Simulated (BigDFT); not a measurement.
Consider MgSc.

```
CELL_PARAMETERS angstrom
3.59645 0.00000 0.00000
0.00000 3.59645 0.00000
0.00000 0.00000 3.59645
ATOMIC_POSITIONS crystal
Sc 0.50000 0.50000 0.50000
Mg 0.00000 0.00000 0.00000
```

Space group Pm-3m; a structure from a database of computed crystals, not necessarily the ambient phase.

Level of theory: Kohn-Sham DFT of a periodic cell, PBE, GTH-PBE (BigDFT 1.9.6).

Predict the valence pseudo-density between the atoms.

Answer. Mg–Sc (3.11 Å): the density is about 0.11 e/Å³ at the midpoint.

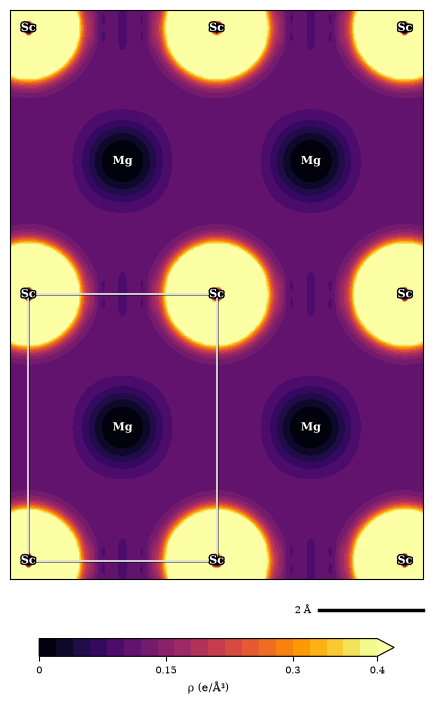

Computed valence pseudo-density on the (011̄) plane of the conventional cell. 

In a pseudopotential calculation such maps are meaningful between the atoms, not at the nuclei.

Time and hardware: the PBE single point behind this took 3.8 min (wall time) on one thread of Intel Xeon 6975P-C (Granite Rapids). Launch command: `OMP_NUM_THREADS=1 bigdft`. The host was shared with other jobs, which can slow a run.
